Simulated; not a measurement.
# Tl: phonon widths from electron–phonon coupling

Tl, hexagonal, space group P6₃/mmc (No. 194), with a = 3.571 Å and c = 5.671 Å. Computed with PBE: phonons by linear response on 6 × 6 × 3 wavevectors and couplings interpolated to a 36 × 36 × 20 mesh, at the computed lattice constants. The area of each dot shows the half width of that phonon.

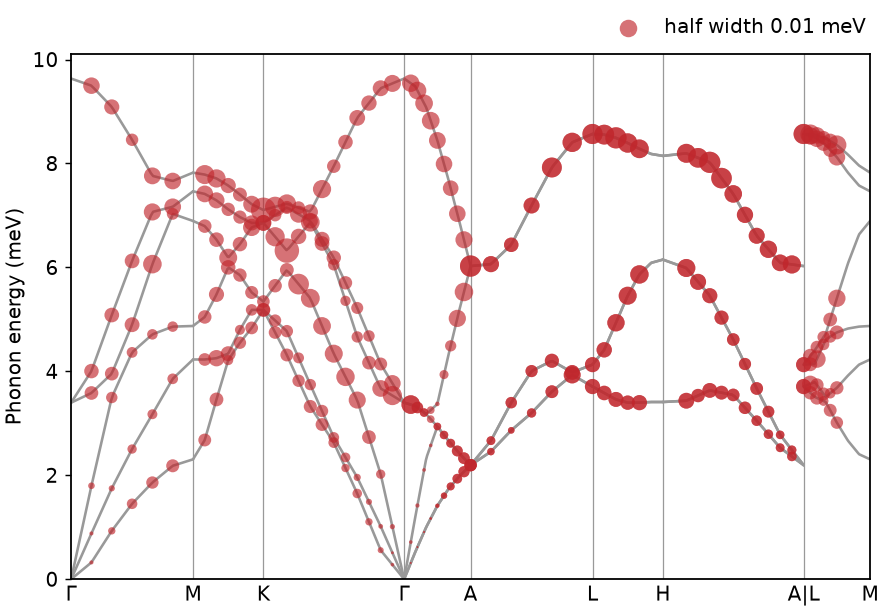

Phonons decay into electron–hole pairs, which gives them a width. The largest half width on these lines is 0.020 meV, for a phonon of 7.1 meV at K. Dots stand at the 58 wavevectors for which widths are at hand; bare stretches of the lines say nothing on damping. Summed over the whole zone the coupling constant is λ = 1.05.

Spin–orbit coupling is left out; with Tl in the crystal it can change these values noticeably.

Measured cost: 5.8 min on 1 × NVIDIA GB200 (shared by up to 2 runs) with 16 threads of Arm Neoverse V2, shared host (DFPT phonons and electron-phonon coupling, PBE, Tl, 2 atoms, k-mesh 18×18×9, cutoff 420 eV, q-mesh 6×6×3, dense mesh 36×36×20).
